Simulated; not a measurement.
# Band structure of CsPbCl₃ by PBEsol, PBE and r²SCAN

CsPbCl₃, cubic, space group Pm3̄m (No. 221); a = 5.605 Å. The same cell and path were run with PBEsol, PBE and r²SCAN. Each set has its zero at its own valence-band top.

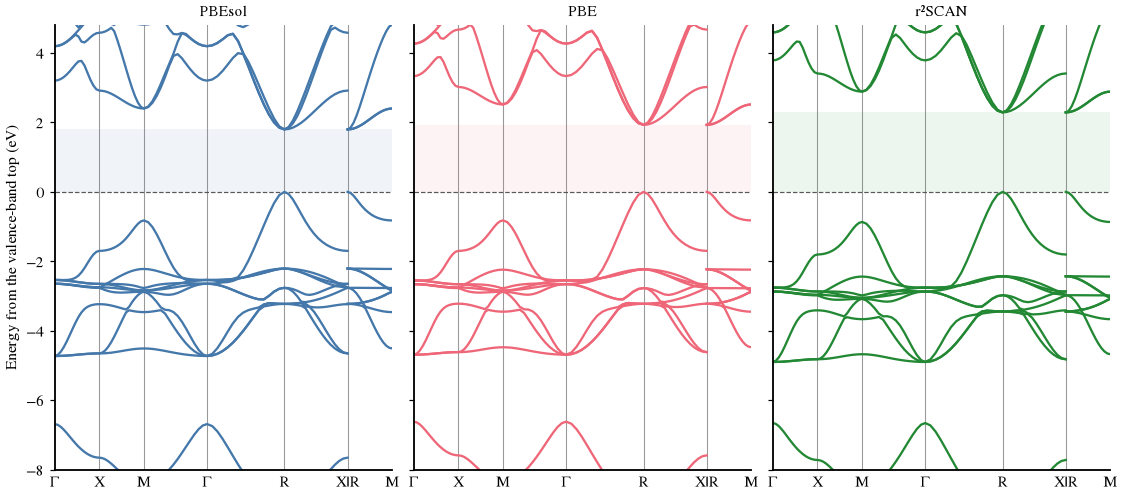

```
functional  gap on the path (eV)  smallest vertical gap (eV)  valence top  conduction bottom
    PBEsol                  1.80                        1.80            R                  R
       PBE                  1.93                        1.93            R                  R
    r²SCAN                  2.29                        2.29            R                  R
```

r²SCAN gives the widest gap on this path, 2.29 eV, and PBEsol the narrowest, 1.80 eV: 0.49 eV apart. Both band edges stay at the same points. No spin–orbit coupling is included, which for Pb changes the bands noticeably.

Unless a measurement is named, the values are calculated.

Wall times of the underlying runs (SCF, bands and DOS, CsPbCl3, 5 atoms, k-mesh 6×6×6, dense mesh 8×8×8), all on 2 threads of Arm Neoverse V2, shared host:

| level | cutoff | wall time |
| --- | --- | --- |
| PBE | 420 eV | 17 s |
| PBEsol | 420 eV | 17 s |
| r2SCAN | 500 eV | 38 s |
